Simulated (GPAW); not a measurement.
# Monolayer T-PtSe2, strain -4 %: surface electronic structure

How far below the vacuum do the levels of monolayer T-PtSe2, strain -4 % lie, and where along the normal do they sit? Spin–orbit coupling is left out of the bands unless a step names it.

Main program and level: GPAW 26.7.0; DFT, PBEsol, PAW datasets of GPAW, plane waves, scalar-relativistic.

### Step 1. The structure

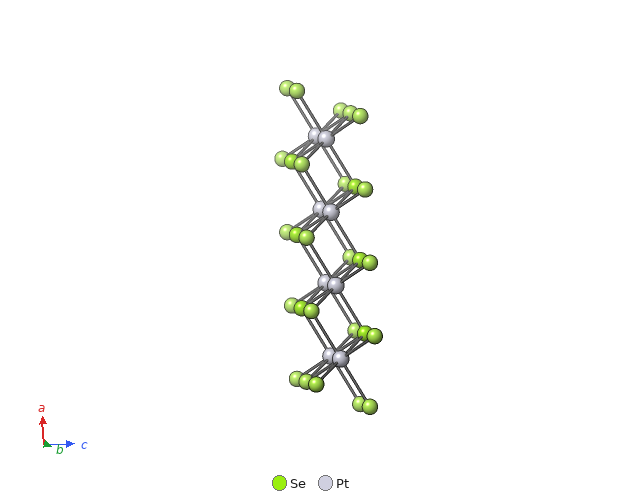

Start, viewed from the side, with the c axis across the page; selenium green, platinum light grey. 3×1×1 cells are drawn. Some periodic images of atoms are drawn too.

The cell holds 3 atoms: 2 Se and 1 Pt. Cell: a = 3.575 Å, b = 3.575 Å, c = 17.531 Å, α = 90.0°, β = 90.0°, γ = 120.0°. It derives from PtSe2. How the cell was made: sheets cut from a layered crystal; 1 sheet; biaxial strain (%): -4. Regions: L1, 1 atom (1 Se); L2, 1 atom (1 Pt); L3, 1 atom (1 Se). Vacuum lies along c.

Structure file:

```xyz
3
Lattice="3.5750 0.0000 0.0000 -1.7875 3.0961 0.0000 0.0000 0.0000 17.5310" Properties=species:S:1:pos:R:3
Se    0.0000    2.0641   10.0310
Pt    0.0000    0.0000    8.7655
Se    1.7875    1.0320    7.5000
```

### Step 2. Relaxation

Levels and vacuum steps follow bond lengths, so the atoms are relaxed first.

Contents of run.py:

```python
import json
import numpy as np
from ase import Atoms
from ase.parallel import paropen
from gpaw import GPAW, PW, FermiDirac, Mixer, MixerDif, setup_paths
from ase.constraints import FixAtoms
from ase.optimize import BFGS

setup_paths.insert(0, '.')
atoms = Atoms(['Se', 'Pt', 'Se'],
              cell=[[3.57504, 0.0, 0.0], [-1.78752, 3.096075, 0.0], [0.0, 0.0, 17.531]],
              scaled_positions=[[0.333333, 0.666667, 0.572186], [0.0, 0.0, 0.5], [0.666667, 0.333333, 0.427814]],
              pbc=(True, True, True))
params = dict(mode=PW(420),
              xc='PBEsol',
              kpts={'size': (6, 6, 1), 'gamma': True},
              occupations=FermiDirac(0.02),
              nbands=-8,
              maxiter=200,
              txt='gs.txt',
              mixer=Mixer(0.05, 8, 80))
atoms.calc = calc = GPAW(**params)
opt = BFGS(atoms, trajectory='relax.traj', logfile='relax.log')
done = opt.run(fmax=0.03, steps=45)
atoms.get_potential_energy()
ef = calc.get_fermi_level()
nk, ns = len(calc.get_ibz_k_points()), calc.get_number_of_spins()
out = dict(free=atoms.get_potential_energy(force_consistent=True), ef=ef, nel=calc.get_number_of_electrons(), cell=atoms.cell[:], frac=atoms.get_scaled_positions(wrap=False),
           eig=[[calc.get_eigenvalues(k, s) for k in range(nk)] for s in range(ns)], forces=atoms.get_forces(apply_constraint=False), done=bool(done))
out['v'] = calc.get_electrostatic_potential().mean(axis=(0, 1))
with paropen('out.json', 'w') as f:
    json.dump(out, f, default=lambda a: a.tolist())
```

Command:

```
$ gpaw-setup -f PBEsol Se > setup.log
$ gpaw-setup -f PBEsol Pt > setup.log
$ OMP_NUM_THREADS=1 mpirun -n 2 gpaw python run.py > run.log
```

Numbers of over 12 decimals in the logs are rounded to 6 here.

What it wrote:

```text
__  _  _
 | _ |_)|_||  |
 |__||  | ||/\| - 26.7.0

units:  Angstrom and eV
cores:  2
OpenMP: True

Versions:

Paths:
        _gpaw.cpython-312-x86_64-linux-gnu.so

Git-hashes:

OMP_NUM_THREADS: 1

Environment variables:
  GPAW_CPUPY:          False
  GPAW_DEBUG:          False
  GPAW_MPI_BACKEND:    cgpaw
  GPAW_MPI_OPTIONS:    None
  GPAW_NO_C_EXTENSION: False
  GPAW_NO_GPU_MPI:     False
  GPAW_TRACE:          False
  GPAW_USE_GPUS:       False

Input parameters:
  mode=PW(ecut=420.0),
  kpts=MonkhorstPack(size=(6, 6, 1), gamma=True),
  maxiter=200,
  mixer=Pulay(name='pulay', nmaxold=8, beta=0.05, weight=80, sigma=0.015, g_ss=None),
  nbands=-8,
  occupations=Occupations(name='fermi-dirac', width=0.02, fixmagmom=False),
  xc=XC(name='PBEsol')

Diagonalizing LCAO Hamiltonian
Converting LCAO to pw mode

         Se

       Pt
            Se

Atoms  # Å, Bohr magnetons
|   | symbol |         x |        y |         z |    initial magnetic moments |
|---|--------|-----------|----------|-----------|-----------------------------|
| 0 |     Se | -0.000002 | 2.064051 | 10.030993 | ( 0.0000,  0.0000,  0.0000) |
| 1 |     Pt |  0.000000 | 0.000000 |  8.765500 | ( 0.0000,  0.0000,  0.0000) |
| 2 |     Se |  1.787522 | 1.032024 |  7.500007 | ( 0.0000,  0.0000,  0.0000) |

Unit cell  # Å
| periodic |         x |        y |         z |   lengths |     angles |
|----------|-----------|----------|-----------|-----------|------------|
|      yes |  3.575040 | 0.000000 |  0.000000 |  3.575040 |  90.000000 |
|      yes | -1.787520 | 3.096075 |  0.000000 |  3.575040 |  90.000000 |
|      yes |  0.000000 | 0.000000 | 17.531000 | 17.531000 | 120.000004 |

Number of symmetries: 2
Symmetry operations  # r_c * U_cc + t_c -> r_c
|   | kind |            matrix            |
|---|------|------------------------------|
| 0 |  E   |  1, 0, 0,  0, 1, 0,  0, 0, 1 |
| 1 |  i   | -1, 0, 0,  0,-1, 0,  0, 0,-1 |

BZ-sampling:
  Number of BZ points: 36
  Number of IBZ points: 20

  Monkhorst-Pack size: [6, 6, 1]
  Monkhorst-Pack shift: [0.083333, 0.083333, 0.0]

K-points  # in reciprocal-cell coordinates
|     |                                coordinates |     weight |
|-----|--------------------------------------------|------------|
|   0 | (  0.00000000,   0.00000000,   0.00000000) | 0.02777778 |
|   1 | (  0.00000000,   0.16666667,   0.00000000) | 0.05555556 |
|   2 | (  0.00000000,   0.33333333,   0.00000000) | 0.05555556 |
|   3 | (  0.00000000,   0.50000000,   0.00000000) | 0.02777778 |
|   4 | (  0.16666667,  -0.33333333,   0.00000000) | 0.05555556 |
|   5 | (  0.16666667,  -0.16666667,   0.00000000) | 0.05555556 |
|   6 | (  0.16666667,   0.00000000,   0.00000000) | 0.05555556 |
|   7 | (  0.16666667,   0.16666667,   0.00000000) | 0.05555556 |
|   8 | (  0.16666667,   0.33333333,   0.00000000) | 0.05555556 |
|   9 | (  0.16666667,   0.50000000,   0.00000000) | 0.05555556 |
| ... |                                            |            |
|  19 | (  0.50000000,   0.50000000,   0.00000000) | 0.02777778 |

Plane wave coefficients: 3816
Cutoff: 420.0 eV

Spin-components: 1 (collinear spins)
Bands:           22
Projectors:      16
Spin-degeneracy: 2
Datatype:        complex128

  Storage: CPU
  Wave functions: 26_308_480 bytes (13_154_240 per core)
  Projectors: 27_504_320 bytes (13_752_160 per core)

Parallelization:
  kpt:    2
  domain: 1
  band:   1

Density:
  Valence electrons: 28.0
  Components: 1
  Grid points: [18 18 84]
  Charge: 0.0  # |e|

Potential:
  Grid points: [18 18 84]

species:
  Se:
    name:    Selenium
    Z:       34.0
    valence: 6
    core:    28
    charge:  0.0  # [|e|]
    compensation charges:
      type: gauss
      rc: 0.27  # [Å]
      lmax: 2
    cutoffs:
      filter: 1.77  # [Å]
      core: 2.67  # [Å]
    projectors
    | kind |    occ | energy [eV] | rcut [Å] |
    |------|--------|-------------|----------|
    |   4s |  2.000 |     -17.281 |    0.847 |
    |   4p |  4.000 |      -6.511 |    1.005 |
    |    s |        |       9.930 |    0.847 |
    |    p |        |      20.700 |    1.005 |
    |    d |        |       0.000 |    0.847 |

    Using partial waves for Se as LCAO basis

  Pt:
    name:    Platinum
    Z:       78.0
    valence: 16
    core:    62
    charge:  0.0  # [|e|]
    compensation charges:
      type: gauss
      rc: 0.41  # [Å]
      lmax: 2
    cutoffs:
      filter: 2.26  # [Å]
      core: 2.26  # [Å]
    projectors
    | kind |    occ | energy [eV] | rcut [Å] |
    |------|--------|-------------|----------|
    |   6s |  1.000 |      -5.666 |    1.307 |
    |   5p |  6.000 |     -56.073 |    1.371 |
    |   6p |  0.000 |      -0.783 |    1.371 |
    |   5d |  9.000 |      -6.179 |    1.307 |
    |    s |        |      21.545 |    1.307 |
    |    d |        |      21.032 |    1.307 |

    Using partial waves for Pt as LCAO basis

Reference energy: -632352.254211  # eV

eigensolver:
  PPCG
  Converge bands: occupied
  niter=2

density mixing:
  Pulay-Mixer
  Linear mixing parameters: 0.05
  Old densities: 8
  Fourier metric: weight=80, sigma=0.015

occupation numbers:
  Fermi-Dirac:
    width: 0.0200  # eV

poisson solver:
  ecut: 3360.0  # eV

xc functional:
  name: PBEsol with 2 nearest neighbor stencil

Initialization done in: 2.313 s

convergence criteria:
- Maximum [total energy] change in last 3 cyles: 0.0005 eV / valence electron
- Maximum integral of absolute [dens]ity change: 0.0001 electrons / valence electron
- Maximum integral of absolute [eigenst]ate change: 4e-08 eV^2 / valence electron
maximum number of iterations: 200

SCF iterations
|iter     |     time |      energy | eigst |  dens |
|---------|----------|-------------|-------|-------|
|iter:   1|          |  -16.843965 | +0.22 |       |
|iter:   2|          |  -16.495927 | -1.48 | -1.11 |
|iter:   3|          |  -15.908560 | -1.19 | -1.17 |
|iter:   4|          |  -15.819733 | -2.44 | -1.44 |
|iter:   5|          |  -15.796302 | -3.09 | -1.67 |
|iter:   6|          |  -15.781573 | -2.86 | -1.94 |
|iter:   7|          |  -15.781316 | -3.84 | -2.71 |
|iter:   8|          |  -15.781452c| -4.31 | -2.85 |
|iter:   9|          |  -15.781497c| -4.72 | -3.24 |
|iter:  10|          |  -15.781516c| -5.48 | -3.69 |
|iter:  11|          |  -15.781530c| -5.48 | -3.85 |
|iter:  12|          |  -15.781529c| -6.62 | -4.47c|
|iter:  13|          |  -15.781532c| -6.39 | -4.51c|
|iter:  14|          |  -15.781532c| -7.10 | -4.91c|
|iter:  15|          |  -15.781532c| -7.50c| -5.09c|

Converged in 15 steps
SCF loop duration: 17.332 s (1.155 s/step)
[...]
|iter:   4|          |  -15.839054c| -4.14 | -2.69 |
|iter:   5|          |  -15.838892c| -4.68 | -3.12 |
|iter:   6|          |  -15.838589c| -4.58 | -2.96 |
|iter:   7|          |  -15.838585c| -5.94 | -3.44 |
|iter:   8|          |  -15.838572c| -6.12 | -3.52 |
|iter:   9|          |  -15.838572c| -7.72c| -4.27c|

Converged in 9 steps
SCF loop duration: 10.058 s (1.118 s/step)
Energy contributions relative to reference atoms: (reference = -632352.254211)

Energy contributions:
  Kinetic:          22.939680
  Coulomb:         -22.041437
  Zero:             -0.659248
  External:          0.000000
  Xc:              -16.077566
  Entropy:          -0.000000
  Spinorbit:         0.000000
  ----------------------------
  Free energy:     -15.838572
  Extrapolated:    -15.838572

dipole moment: (-6.190595, -10.722424, 0.000832)  # |e|*Ang

Fermi level: -0.637
Eigenvalues  # (at kpt = [0.000, 0.000, 0.000])
| band index |      eig [eV] | occ [0-2] |
|------------|---------------|-----------|
[...]
|        ... |               |           |
[...]
Gap: 1.718 eV
Transition (v -> c):
  (s=0, k=0, n=13, [0.00, 0.00, 0.00]) -> (s=0, k=6, n=14, [0.17, 0.00, 0.00])
Direct/indirect transitions are different
Direct gap: 1.795 eV
Transition at: (s=0, k=6, n=13, [0.17, 0.00, 0.00])

Forces  # eV/Ang
|        x |        y |        z |
|----------|----------|----------|
|  0.00001 | -0.00009 |  1.18376 |  # Se   0
|  0.00000 |  0.00000 |  0.00000 |  # Pt   1
| -0.00001 |  0.00009 | -1.18376 |  # Se   2

Force computation time: 0.089  # s

         Se

       Pt
            Se

Atoms  # Å, Bohr magnetons
|   | symbol |         x |        y |         z |    initial magnetic moments |
|---|--------|-----------|----------|-----------|-----------------------------|
| 0 |     Se | -0.000001 | 2.064044 | 10.133255 | ( 0.0000,  0.0000,  0.0000) |
| 1 |     Pt | -0.000000 | 0.000000 |  8.765500 | ( 0.0000,  0.0000,  0.0000) |
| 2 |     Se |  1.787521 | 1.032031 |  7.397745 | ( 0.0000,  0.0000,  0.0000) |

Unit cell  # Å
| periodic |         x |        y |         z |   lengths |     angles |
|----------|-----------|----------|-----------|-----------|------------|
|      yes |  3.575040 | 0.000000 |  0.000000 |  3.575040 |  90.000000 |
|      yes | -1.787520 | 3.096075 |  0.000000 |  3.575040 |  90.000000 |
|      yes |  0.000000 | 0.000000 | 17.531000 | 17.531000 | 120.000004 |

Initialization done in: 0.266 s

convergence criteria:
- Maximum [total energy] change in last 3 cyles: 0.0005 eV / valence electron
- Maximum integral of absolute [dens]ity change: 0.0001 electrons / valence electron
- Maximum integral of absolute [eigenst]ate change: 4e-08 eV^2 / valence electron
maximum number of iterations: 200

SCF iterations
|iter     |     time |      energy | eigst |  dens |
|---------|----------|-------------|-------|-------|
|iter:   1|          |  -16.134922 | -1.52 |       |
|iter:   2|          |  -16.081262 | -3.18 | -1.73 |
|iter:   3|          |  -15.976578 | -2.52 | -1.82 |
|iter:   4|          |  -15.943523 | -2.93 | -2.08 |
|iter:   5|          |  -15.941776 | -3.20 | -2.54 |
|iter:   6|          |  -15.934753c| -3.20 | -2.24 |
|iter:   7|          |  -15.934803c| -4.65 | -2.93 |
|iter:   8|          |  -15.934472c| -4.81 | -2.86 |
|iter:   9|          |  -15.934474c| -6.50 | -3.61 |
|iter:  10|          |  -15.934468c| -6.74 | -3.60 |
|iter:  11|          |  -15.934468c| -7.56c| -4.38c|

Converged in 11 steps
SCF loop duration: 12.698 s (1.154 s/step)
Energy contributions relative to reference atoms: (reference = -632352.254211)

Energy contributions:
  Kinetic:          10.210092
  Coulomb:         -11.295568
  Zero:             -0.642638
  External:          0.000000
  Xc:              -14.206354
  Entropy:          -0.000000
  Spinorbit:         0.000000
  ----------------------------
  Free energy:     -15.934468
  Extrapolated:    -15.934468

dipole moment: (-6.179093, -10.702502, 0.000329)  # |e|*Ang

Fermi level: -0.922
Eigenvalues  # (at kpt = [0.000, 0.000, 0.000])
| band index |      eig [eV] | occ [0-2] |
|------------|---------------|-----------|
[...]
|        ... |               |           |
[...]
Gap: 1.449 eV
Transition (v -> c):
  (s=0, k=0, n=13, [0.00, 0.00, 0.00]) -> (s=0, k=4, n=14, [0.17, -0.33, 0.00])
Direct/indirect transitions are different
Direct gap: 1.534 eV
Transition at: (s=0, k=6, n=13, [0.17, 0.00, 0.00])

Forces  # eV/Ang
|        x |        y |        z |
|----------|----------|----------|
|  0.00000 | -0.00005 |  0.03807 |  # Se   0
|  0.00000 |  0.00000 |  0.00000 |  # Pt   1
| -0.00000 |  0.00005 | -0.03807 |  # Se   2

Force computation time: 0.095  # s

         Se

       Pt
            Se

Atoms  # Å, Bohr magnetons
|   | symbol |         x |        y |         z |    initial magnetic moments |
|---|--------|-----------|----------|-----------|-----------------------------|
| 0 |     Se | -0.000001 | 2.064043 | 10.135942 | ( 0.0000,  0.0000,  0.0000) |
| 1 |     Pt | -0.000000 | 0.000000 |  8.765500 | ( 0.0000,  0.0000,  0.0000) |
| 2 |     Se |  1.787521 | 1.032032 |  7.395058 | ( 0.0000,  0.0000,  0.0000) |

Unit cell  # Å
| periodic |         x |        y |         z |   lengths |     angles |
|----------|-----------|----------|-----------|-----------|------------|
|      yes |  3.575040 | 0.000000 |  0.000000 |  3.575040 |  90.000000 |
|      yes | -1.787520 | 3.096075 |  0.000000 |  3.575040 |  90.000000 |
|      yes |  0.000000 | 0.000000 | 17.531000 | 17.531000 | 120.000004 |

Initialization done in: 0.274 s

convergence criteria:
- Maximum [total energy] change in last 3 cyles: 0.0005 eV / valence electron
- Maximum integral of absolute [dens]ity change: 0.0001 electrons / valence electron
- Maximum integral of absolute [eigenst]ate change: 4e-08 eV^2 / valence electron
maximum number of iterations: 200

SCF iterations
|iter     |     time |      energy | eigst |  dens |
|---------|----------|-------------|-------|-------|
|iter:   1|          |  -15.934834c| -4.48 |       |
|iter:   2|          |  -15.934770c| -6.07 | -3.19 |
|iter:   3|          |  -15.934648c| -5.38 | -3.28 |
|iter:   4|          |  -15.934606c| -5.87 | -3.55 |
|iter:   5|          |  -15.934604c| -6.63 | -3.96 |
|iter:   6|          |  -15.934598c| -6.43 | -3.85 |
|iter:   7|          |  -15.934598c| -8.12c| -4.30c|

Converged in 7 steps
SCF loop duration: 7.807 s (1.115 s/step)
Energy contributions relative to reference atoms: (reference = -632352.254211)

Energy contributions:
  Kinetic:           9.832358
  Coulomb:         -10.977208
  Zero:             -0.642219
  External:          0.000000
  Xc:              -14.147529
  Entropy:          -0.000000
  Spinorbit:         0.000000
  ----------------------------
  Free energy:     -15.934598
  Extrapolated:    -15.934598

dipole moment: (-6.178666, -10.701762, 0.000918)  # |e|*Ang

Fermi level: -0.922
Eigenvalues  # (at kpt = [0.000, 0.000, 0.000])
| band index |      eig [eV] | occ [0-2] |
|------------|---------------|-----------|
[...]
|        ... |               |           |
[...]
|         14 |         1.557 |     0.000 |
|         15 |         1.557 |     0.000 |
|         16 |         3.043 |     0.000 |
|         17 |         3.708 |     0.000 |
|         18 |         4.128 |     0.000 |
|         19 |         4.139 |     0.000 |
|         20 |         5.641 |     0.000 |
|         21 |         6.098 |     0.000 |

Gap: 1.440 eV
Transition (v -> c):
  (s=0, k=0, n=13, [0.00, 0.00, 0.00]) -> (s=0, k=4, n=14, [0.17, -0.33, 0.00])
Direct/indirect transitions are different
Direct gap: 1.526 eV
Transition at: (s=0, k=6, n=13, [0.17, 0.00, 0.00])

Forces  # eV/Ang
|        x |        y |        z |
|----------|----------|----------|
|  0.00000 | -0.00004 |  0.01652 |  # Se   0
|  0.00000 |  0.00000 |  0.00000 |  # Pt   1
| -0.00000 |  0.00004 | -0.01652 |  # Se   2

Force computation time: 0.092  # s
```

The job ended after 53 s (2 MPI ranks of Intel Xeon at 2.80GHz (Skylake/Cascade Lake), shared host; 1.8 min of CPU time).

The steps of the relaxation:

| step | energy less that of the first step (eV) | largest force (eV/Å) |
| --- | --- | --- |
| 1 | 0.0000 | 1.4967 |
| 2 | -0.0570 | 1.1838 |
| 3 | -0.1529 | 0.0381 |
| 4 | -0.1531 | 0.0165 |

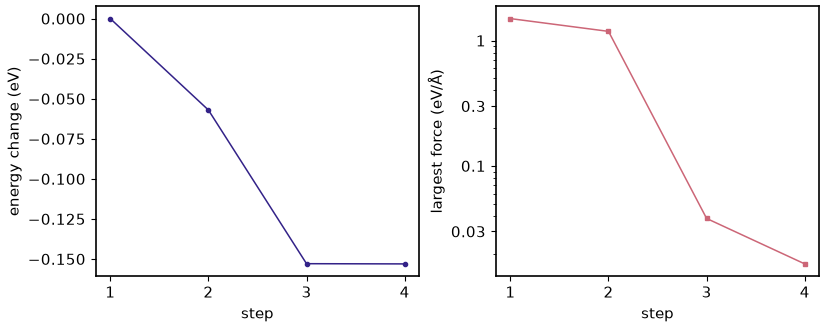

Energy and largest force along the relaxation.

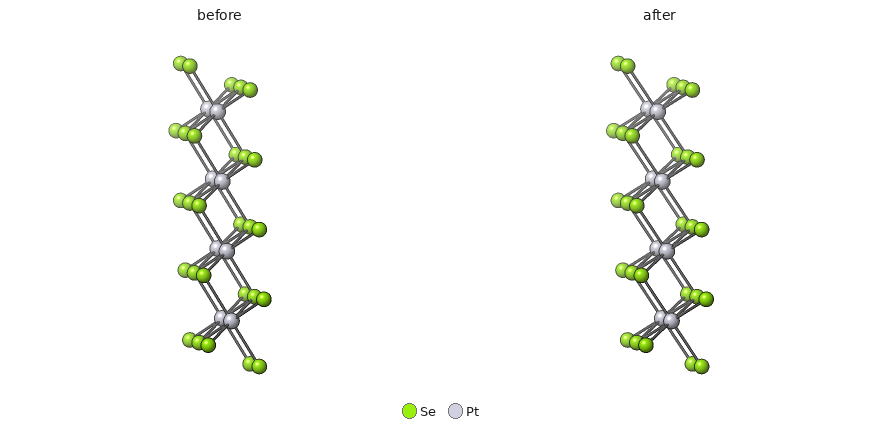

The structure before and after the relaxation, drawn at the same scale.

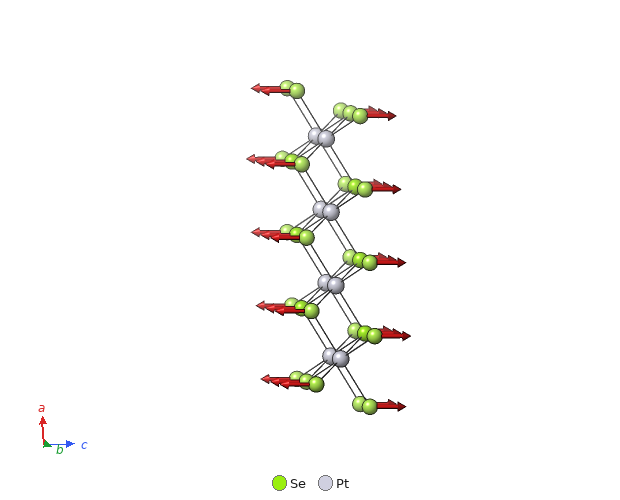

Displacements in the relaxation, exaggerated; the longest in the cell stands for 0.10 Å. 3×1×1 cells are drawn. Some periodic images of atoms are drawn too.

The atoms that moved most (Å):

| atom | dx | dy | dz | length |
| --- | --- | --- | --- | --- |
| Se1 | 0.000 | 0.000 | 0.105 | 0.105 |
| Se3 | 0.000 | 0.000 | -0.105 | 0.105 |

The relaxed structure:

```xyz
3
Lattice="3.5750 0.0000 0.0000 -1.7875 3.0961 0.0000 0.0000 0.0000 17.5310" Properties=species:S:1:pos:R:3
Se    0.0000    2.0640   10.1359
Pt    0.0000    0.0000    8.7655
Se    1.7875    1.0320    7.3951
```

A gap read on the k-mesh alone can miss the band edges.

This step gave:

```yaml
free_energy: -15.93 eV
fermi_energy: -0.9225 eV
gap_on_the_k_mesh: 1.440 eV
ionisation_potential_upper_face: 5.429 eV
upper_vacuum_level_less_the_lowest_empty_level_kohn_sham_affinity: 3.989 eV
ionisation_potential_lower_face: 5.429 eV
```

The relaxation ends 51 meV an atom lower, with a reported largest force of 0.017 eV/Å.

(Continued in part 2 of 2.)

[Logs are printed without paths, hosts, clocks, repeated set-up lines and the standing remarks that a program may print on its own settings, such as how far it seeks lower states.]

[Hosts, paths, dates, database ids (printed as entryN), source tags and the programs' standing remarks are cut or masked in the printed files.]

[Maps of the electrostatic potential energy from the unnamed code leave out the sawtooth potential of an applied field or a dipole correction, so their vacuum need not be flat; work functions include it.]
